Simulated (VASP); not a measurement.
# Lattice vibrations of Si2Mo, part 3 of 3

Wanted: whether Si2Mo is dynamically stable, and its vibrational spectrum. The start is a cell from a database of measured crystal structures.

VASP 6.6.1; LDA; plane waves and PAW (Mo_sv, Si).

So far. Step 2 (Relax the host): The run ended after 7 ionic steps, 0.029 eV below its first step, once forces and stress met EDIFFG = -0.02. Step 3 (Tight relaxation): The run ended after 4 ionic steps, 0.000 eV below its first step, once forces and stress met EDIFFG = -0.002.

The database entry behind the starting cell is an old determination (1927), so it need not match the best structure at ambient conditions.

## Step 4: Force constants in the supercell (continued)

From OUTCAR (step 4):

```text
  LATTYP: Found a base centered orthorhombic cell.
 ALAT       =     8.9786492034
 B/A-ratio  =     1.7327772037
 C/A-ratio  =     1.0000000000

 Subroutine GETGRP returns: Found  8 space group operations
 (whereof  8 operations were pure point group operations)

The static configuration has the point symmetry D_2h.

 Found     27 irreducible k-points:

   k-points           NKPTS =     27   k-points in BZ     NKDIM =     27   number of bands    NBANDS=    212

   dimension x,y,z NGX =    56 NGY =   56 NGZ =  112
   dimension x,y,z NGXF=   112 NGYF=  112 NGZF=  224

   ENCUT  =  350.0 eV  25.72 Ry    5.07 a.u.  13.70 13.70 27.40*2*pi/ulx,y,z

   NELECT =     352.0000    total number of electrons

 E-fermi :  12.5841

 k-point     1 :       0.0000    0.0000    0.0000
  band No.  band energies     occupation
    ...
    172      12.0588      2.00129
    173      12.0609      2.00136
    174      12.0609      2.00136
    175      12.1372      2.00698
    176      12.1379      2.00708
    177      12.8606     -0.06479
    178      12.8629     -0.06396
    179      12.9736     -0.01886
    180      13.1157     -0.00111
    181      14.1652     -0.00000
    ...

 k-point     2 :       0.2000   -0.0000    0.0000
  band No.  band energies     occupation
    ...
    173      11.8483      2.00000
    174      12.0331      2.00069
    175      12.1647      2.01155
    176      12.4451      1.91624
    177      12.4695      1.81523
    178      12.8844     -0.05516
    179      13.4207     -0.00000
    180      13.5434     -0.00000
    181      13.5936     -0.00000
    182      13.8298     -0.00000
    ...

  energy-cutoff  :      350.00
  volume of cell :      627.11
      direct lattice vectors                 reciprocal lattice vectors
    -3.174431869  3.174431869  7.778999330     0.000000000  0.157508499  0.064275619
     3.174431869 -3.174431869  7.778999330     0.157508499  0.000000000  0.064275619
     6.348863738  6.348863738-15.557998660     0.078754250  0.078754250  0.000000000

 POSITION                                       TOTAL-FORCE (eV/Angst)
 -----------------------------------------------------------------------------------
      0.00000      0.00000      0.00000         0.000000     -0.000000      0.002877
      1.58722      1.58722     -3.88950        -0.000961     -0.000961      0.001060
      3.17443      3.17443     -7.77900         0.000000     -0.000000     -0.000784
      4.76165      4.76165    -11.66850        -0.014983     -0.014983     -0.019639
      1.58722     -1.58722      3.88950         0.014283     -0.014283     -0.017493
      3.17443      0.00000      0.00000        -0.001393      0.002126     -0.000831
      4.76165      1.58722     -3.88950         0.001687     -0.001687     -0.001094
      6.34886      3.17443     -7.77900         0.001393     -0.002126     -0.000831
     -1.58722      1.58722      3.88950        -0.014283      0.014283     -0.017493
      0.00000      3.17443      0.00000         0.002126     -0.001393     -0.000831
      1.58722      4.76165     -3.88950        -0.001687      0.001687     -0.001094
      3.17443      6.34886     -7.77900        -0.002126      0.001393     -0.000831
      0.00000      0.00000      7.77900         0.000000      0.000000     -0.025698
      1.58722      1.58722      3.88950         0.014983      0.014983     -0.019639
      3.17443      3.17443      0.00000         0.000000     -0.000000      0.000684
      4.76165      4.76165     -3.88950         0.000961      0.000961      0.001060
      0.00000      0.00000      5.15668        -0.000000     -0.000000      0.205067
      1.58722      1.58722      1.28218         0.000825      0.000825      0.003998
      3.17443      3.17443     -2.60732         0.000000     -0.000000      0.007856
      4.76165      4.76165     -6.49682         0.003656      0.003656      0.003993
      1.58722     -1.58722      9.06118        -0.004913      0.004913      0.002100
      3.17443      0.00000      5.17168         0.000207     -0.000528      0.008666
      4.76165      1.58722      1.28218         0.000416     -0.000416      0.005928
      6.34886      3.17443     -2.60732        -0.000207      0.000528      0.008666
     -1.58722      1.58722      9.06118         0.004913     -0.004913      0.002100
      0.00000      3.17443      5.17168        -0.000528      0.000207      0.008666
      1.58722      4.76165      1.28218        -0.000416      0.000416      0.005928
      3.17443      6.34886     -2.60732         0.000528     -0.000207      0.008666
      0.00000      0.00000     12.95068         0.000000     -0.000000      0.008199
      1.58722      1.58722      9.06118        -0.003656     -0.003656      0.003993
      3.17443      3.17443      5.17168         0.000000      0.000000      0.009098
      4.76165      4.76165      1.28218        -0.000825     -0.000825      0.003998
      0.00000      0.00000      2.60732         0.000000      0.000000     -0.047499
      1.58722      1.58722     -1.28218         0.000213      0.000213     -0.006382
      3.17443      3.17443     -5.17168         0.000000     -0.000000     -0.007335
      4.76165      4.76165     -9.06118         0.014006      0.014006     -0.012623
      1.58722     -1.58722      6.49682        -0.014260      0.014260     -0.013016
[...]
3.174432  0.000000  5.171681    -0.109967   -0.109967    0.012039
      4.761648  1.587216  1.282182    -0.007327   -0.007327   -0.180697
      6.348864  3.174432 -2.607318     0.109967    0.109967   -0.012039
     -1.587216  1.587216  9.061181     0.007327    0.007327    0.180697
      0.000000  3.174432  5.171681    -0.109967   -0.109967    0.012039
      1.587216  4.761648  1.282182    -0.007327   -0.007327   -0.180697
      3.174432  6.348864 -2.607318     0.109967    0.109967   -0.012039
      0.000000  0.000000 12.950681     0.007327    0.007327    0.180697
      1.587216  1.587216  9.061181    -0.109967   -0.109967    0.012039
      3.174432  3.174432  5.171681    -0.007327   -0.007327   -0.180697
      4.761648  4.761648  1.282182     0.109967    0.109967   -0.012039
      0.000000  0.000000  2.607318     0.007327    0.007327   -0.180697
      1.587216  1.587216 -1.282182    -0.109967   -0.109967   -0.012039
      3.174432  3.174432 -5.171681    -0.007327   -0.007327    0.180697
      4.761648  4.761648 -9.061181     0.109967    0.109967    0.012039
      1.587216 -1.587216  6.496818     0.007327    0.007327   -0.180697
      3.174432  0.000000  2.607318    -0.109967   -0.109967   -0.012039
[...]
3.174432  3.174432  2.607318    -0.007327   -0.007327    0.180697
      4.761648  4.761648 -1.282182     0.109967    0.109967    0.012039

   2 f  =   13.174686 THz    82.778996 2PiTHz  439.460234 cm-1    54.486100 meV
             X         Y         Z           dx          dy          dz
      0.000000  0.000000  0.000000    -0.073397   -0.073397   -0.000000
      1.587216  1.587216 -3.889500    -0.004890   -0.004890    0.000000
      3.174432  3.174432 -7.778999     0.073397    0.073397   -0.000000
      4.761648  4.761648-11.668499     0.004890    0.004890   -0.000000
      1.587216 -1.587216  3.889500    -0.073397   -0.073397   -0.000000
      3.174432  0.000000  0.000000    -0.004890   -0.004890   -0.000000
      4.761648  1.587216 -3.889500     0.073397    0.073397   -0.000000
      6.348864  3.174432 -7.778999     0.004890    0.004890   -0.000000
     -1.587216  1.587216  3.889500    -0.073397   -0.073397   -0.000000
      0.000000  3.174432  0.000000    -0.004890   -0.004890   -0.000000
      1.587216  4.761648 -3.889500     0.073397    0.073397   -0.000000
      3.174432  6.348864 -7.778999     0.004890    0.004890   -0.000000
      0.000000  0.000000  7.778999    -0.073397   -0.073397   -0.000000
      1.587216  1.587216  3.889500    -0.004890   -0.004890    0.000000
      3.174432  3.174432  0.000000     0.073397    0.073397   -0.000000
      4.761648  4.761648 -3.889500     0.004890    0.004890    0.000000
      0.000000  0.000000  5.171681     0.109967    0.109967   -0.012039
      1.587216  1.587216  1.282182     0.007327    0.007327    0.180697
      3.174432  3.174432 -2.607318    -0.109967   -0.109967    0.012039
      4.761648  4.761648 -6.496818    -0.007327   -0.007327   -0.180697
      1.587216 -1.587216  9.061181     0.109967    0.109967   -0.012039
      3.174432  0.000000  5.171681     0.007327    0.007327    0.180697
      4.761648  1.587216  1.282182    -0.109967   -0.109967    0.012039
      6.348864  3.174432 -2.607318    -0.007327   -0.007327   -0.180697
     -1.587216  1.587216  9.061181     0.109967    0.109967   -0.012039
      0.000000  3.174432  5.171681     0.007327    0.007327    0.180697
      1.587216  4.761648  1.282182    -0.109967   -0.109967    0.012039
      3.174432  6.348864 -2.607318    -0.007327   -0.007327   -0.180697
      0.000000  0.000000 12.950681     0.109967    0.109967   -0.012039
      1.587216  1.587216  9.061181     0.007327    0.007327    0.180697
      3.174432  3.174432  5.171681    -0.109967   -0.109967    0.012039
      4.761648  4.761648  1.282182    -0.007327   -0.007327   -0.180697
      0.000000  0.000000  2.607318     0.109967    0.109967    0.012039
      1.587216  1.587216 -1.282182     0.007327    0.007327   -0.180697
      3.174432  3.174432 -5.171681    -0.109967   -0.109967   -0.012039
      4.761648  4.761648 -9.061181    -0.007327   -0.007327    0.180697
      1.587216 -1.587216  6.496818     0.109967    0.109967    0.012039
      3.174432  0.000000  2.607318     0.007327    0.007327   -0.180697
[...]
3.174432  3.174432  2.607318    -0.109967   -0.109967   -0.012039
      4.761648  4.761648 -1.282182    -0.007327   -0.007327    0.180697

   3 f  =   13.152370 THz    82.638781 2PiTHz  438.715855 cm-1    54.393809 meV
             X         Y         Z           dx          dy          dz
      0.000000  0.000000  0.000000     0.000000    0.000000   -0.000000
      1.587216  1.587216 -3.889500    -0.000000   -0.000000    0.000000
      3.174432  3.174432 -7.778999    -0.000000   -0.000000   -0.000000
      4.761648  4.761648-11.668499     0.000000    0.000000    0.000000
      1.587216 -1.587216  3.889500     0.000000    0.000000    0.000000
      3.174432  0.000000  0.000000    -0.000000   -0.000000   -0.000000
      4.761648  1.587216 -3.889500    -0.000000   -0.000000   -0.000000
      6.348864  3.174432 -7.778999     0.000000    0.000000    0.000000
     -1.587216  1.587216  3.889500     0.000000    0.000000    0.000000
      0.000000  3.174432  0.000000    -0.000000   -0.000000   -0.000000
      1.587216  4.761648 -3.889500    -0.000000   -0.000000   -0.000000
      3.174432  6.348864 -7.778999     0.000000    0.000000    0.000000
    [... 7224 further lines ...]
      1.587216  1.587216  6.496818    -0.000000    0.000000    0.107553
      3.174432  3.174432  2.607318    -0.000000    0.000000    0.107553
      4.761648  4.761648 -1.282182    -0.000000    0.000000    0.107553

 ELASTIC MODULI CONTR FROM IONIC RELAXATION (kBar)
 Direction    XX          YY          ZZ          XY          YZ          ZX
 --------------------------------------------------------------------------------
 XX           0.0000      0.0000      0.0000      0.0000      0.0000      0.0000
 YY           0.0000      0.0000      0.0000      0.0000      0.0000      0.0000
 ZZ           0.0000      0.0000      0.0000      0.0000      0.0000      0.0000
 XY           0.0000      0.0000      0.0000      0.0000      0.0000      0.0000
 YZ           0.0000      0.0000      0.0000      0.0000      0.0000      0.0000
 ZX           0.0000      0.0000      0.0000      0.0000      0.0000      0.0000
 --------------------------------------------------------------------------------

[... 7 further parts left out ...]
```

The last energy, forces, stress and levels in OUTCAR belong to the last displaced cell, not to the cell of POSCAR.

Numbers from this step:

```
electrons          : 352
lowest frequency   : -1.38e-6 cm⁻¹
highest frequency  : 448.4 cm⁻¹
dynamically stable : yes
zero point energy  : 54.63 meV/atom
heat capacity 300  : 21.05 J/K/mol of atoms
entropy 300        : 19.49 J/K/mol of atoms
```

No long-range dipole term. The phonon branches at the labelled points (cm⁻¹):

| point | branch 1 | branch 2 | branch 3 | branch 4 | branch 5 | branch 6 | branch 7 | branch 8 | branch 9 |
| --- | --- | --- | --- | --- | --- | --- | --- | --- | --- |
| Γ | 0 | 0 | 0 | 283 | 283 | 324 | 334 | 334 | 436 |
| X | 205 | 224 | 269 | 283 | 294 | 313 | 390 | 393 | 398 |
| Y | 227 | 232 | 267 | 278 | 290 | 311 | 386 | 388 | 399 |
| S | 200 | 237 | 251 | 253 | 274 | 302 | 346 | 378 | 445 |
| Γ | 0 | 0 | 0 | 283 | 283 | 324 | 334 | 334 | 436 |
| Z | 188 | 188 | 247 | 248 | 260 | 321 | 322 | 364 | 423 |
| S1 | 200 | 237 | 251 | 253 | 274 | 302 | 346 | 378 | 445 |
| N | 195 | 208 | 262 | 269 | 288 | 297 | 309 | 407 | 439 |
| P | 225 | 232 | 234 | 293 | 295 | 309 | 391 | 392 | 401 |
| Y1 | 222 | 229 | 267 | 278 | 290 | 309 | 386 | 386 | 402 |
| Z | 188 | 188 | 247 | 248 | 260 | 321 | 322 | 364 | 423 |
| jump to X | 205 | 224 | 269 | 283 | 294 | 313 | 390 | 393 | 398 |
| P | 225 | 232 | 234 | 293 | 295 | 309 | 391 | 392 | 401 |

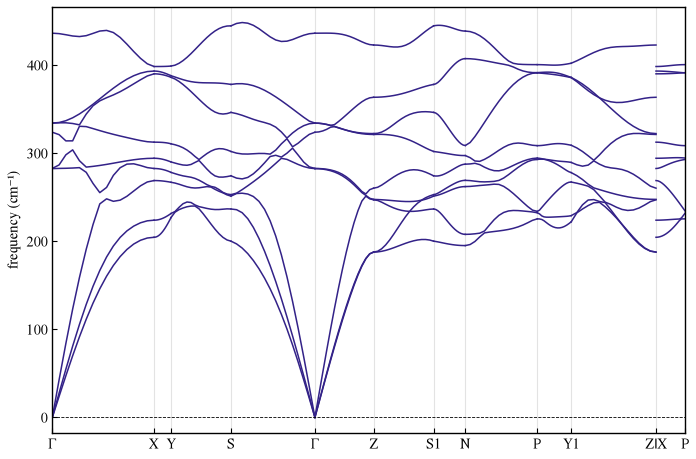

Phonon branches along the path.

The phonon density of states has structure finer than the step of the table below, so its rows give means over 20 cm⁻¹, whole bins alone (the curve runs from -16.4 to 475 cm⁻¹). Peaks (cm⁻¹: height): 215.7: 0.0357, 257.1: 0.0622, 283.8: 0.0857, 389.2: 0.0353, 422.5: 0.0384.

Table of phonon density of states by frequency; means over each step:

| frequency (cm⁻¹) | phonon density of states (states/cm⁻¹/cell) |
| --- | --- |
| 0 | 7.1e-6 |
| 20 | 8.0e-5 |
| 40 | 3.2e-4 |
| 60 | 7.1e-4 |
| 80 | 0.00138 |
| 100 | 0.00230 |
| 120 | 0.00370 |
| 140 | 0.00550 |
| 160 | 0.00869 |
| 180 | 0.0147 |
| 200 | 0.0282 |
| 220 | 0.0322 |
| 240 | 0.0245 |
| 260 | 0.0531 |
| 280 | 0.0662 |
| 300 | 0.0387 |
| 320 | 0.0273 |
| 340 | 0.0214 |
| 360 | 0.0214 |
| 380 | 0.0313 |
| 400 | 0.0271 |
| 420 | 0.0309 |
| 440 | 0.0102 |
| 460 | 5.3e-5 |

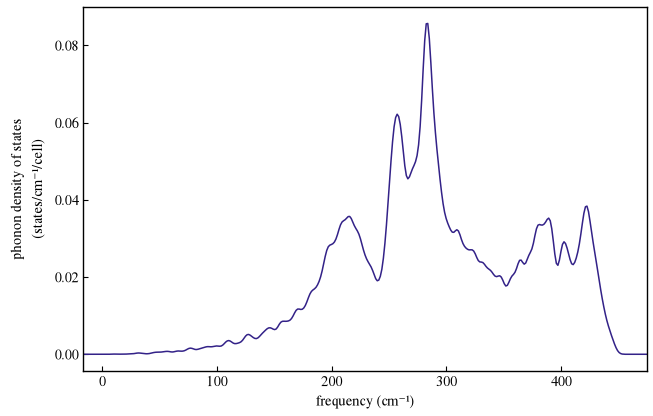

Phonon density of states against frequency.

Table of heat capacity at constant volume by temperature:

| temperature (K) | heat capacity at constant volume (J/K/mol of atoms) |
| --- | --- |
| 0 | 0 |
| 50 | 1.15 |
| 125 | 10.9 |
| 175 | 15.7 |
| 225 | 18.6 |
| 300 | 21.0 |
| 350 | 22.0 |
| 400 | 22.6 |
| 475 | 23.3 |
| 525 | 23.6 |
| 600 | 23.9 |
| 650 | 24.0 |
| 700 | 24.2 |
| 775 | 24.3 |
| 825 | 24.4 |
| 875 | 24.4 |
| 950 | 24.5 |
| 1000 | 24.6 |

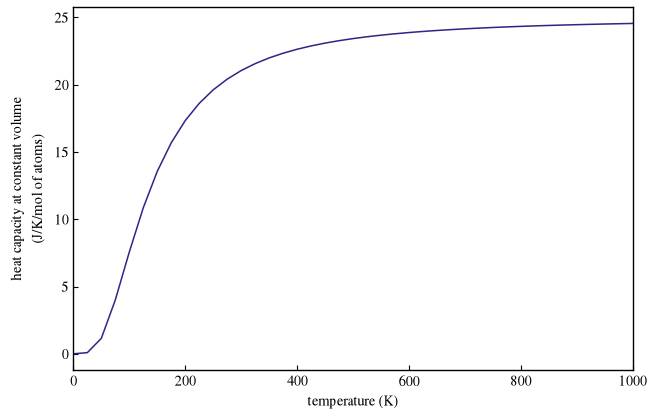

Heat capacity at constant volume against temperature.

Table of vibrational entropy by temperature:

| temperature (K) | vibrational entropy (J/K/mol of atoms) |
| --- | --- |
| 0 | 0 |
| 100 | 2.91 |
| 200 | 11.6 |
| 300 | 19.5 |
| 400 | 25.8 |
| 500 | 30.9 |
| 600 | 35.3 |
| 700 | 39.0 |
| 800 | 42.2 |
| 900 | 45.1 |
| 1000 | 47.6 |

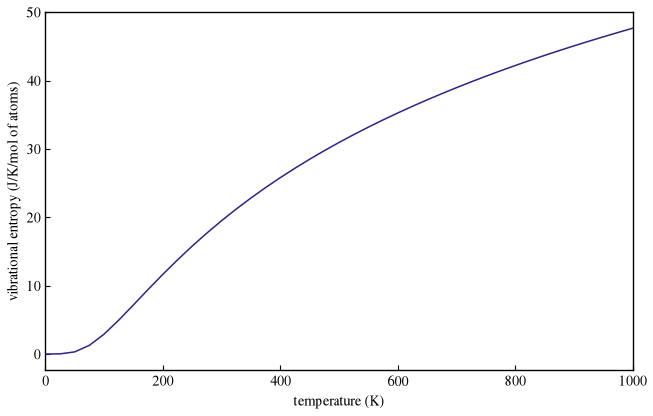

Vibrational entropy against temperature.

## Step 5: Results

| Property | Result |
| --- | --- |
| highest frequency | 448 cm⁻¹ |
| lowest frequency | -1.4e-6 cm⁻¹ |
| zero point energy | 54.6 meV/atom |
| heat capacity 300 | 21.0 J/K/mol of atoms |
| entropy 300 | 19.5 J/K/mol of atoms |

What this shows: The spectrum reaches 448 cm⁻¹, and its lowest point lies at 0 cm⁻¹. No mode is imaginary, so the structure is a local minimum as far as this supercell can tell. Frequencies between the wave vectors that fit the supercell are interpolated.

Measured cost of the runs behind these results (VASP, LDA, Si2Mo, cutoff 350 eV), all on 4 MPI ranks of Intel Xeon 6975P-C (Granite Rapids), shared host:

| run | atoms | k-mesh | wall time |
| --- | --- | --- | --- |
| cell relaxation | 3 | 8×8×8 | 17 s |
| cell relaxation | 3 | 14×14×14 | 48 s |
| finite displacements | 48 | 5×5×5 | 2.5 h |

[Lines on the potential files, build, host, timing and source positions are cut from VASP's logs without a mark.]

[Logs are printed without paths, hosts, clocks, repeated set-up lines and the standing remarks that a program may print on its own settings, such as how far it seeks lower states.]

[Hosts, paths, dates, database ids (printed as entryN), source tags and the programs' standing remarks are cut or masked in the printed files.]

[Runs that stopped without an error message from VASP are left out.]
